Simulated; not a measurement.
# Neighbours in S, shell by shell

S, cubic, space group Fm3̄m (No. 225), with a = 3.910 Å. Cell and atoms were relaxed with PBEsol.

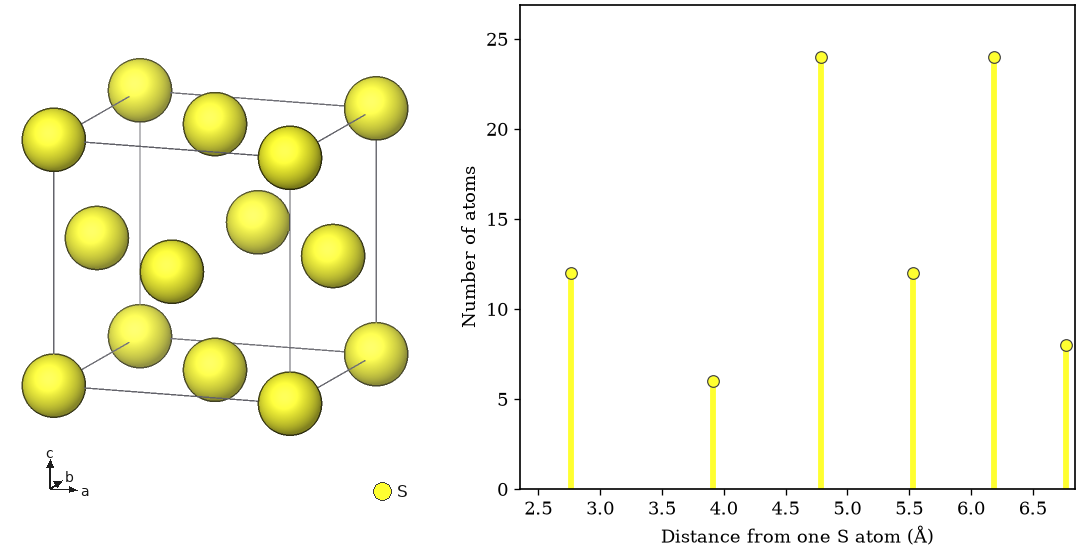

Counting outward from one S, the atoms come in shells: 12 S at 2.76 Å, 6 S at 3.91 Å, 24 S at 4.79 Å and 12 S at 5.53 Å. Twelve nearest neighbours, six at √2 and 24 at √3 times their distance mark a face-centred cubic lattice. These are the distances at which a pair distribution function of the crystal peaks.

```
distance (Å)  element  atoms
       2.765        S     12
       3.910        S      6
       4.789        S     24
       5.530        S     12
       6.182        S     24
       6.772        S      8
```

The run says nothing on whether this crystal structure is the stable one.

The underlying crystal structure is not the ambient form of S, or its cell was measured under non-ambient conditions.

Run time: 1.4 s on 4 threads of Arm Neoverse V2, shared host (cell relaxation, PBEsol, S, 1 atom, k-mesh 16×16×16, cutoff 420 eV).
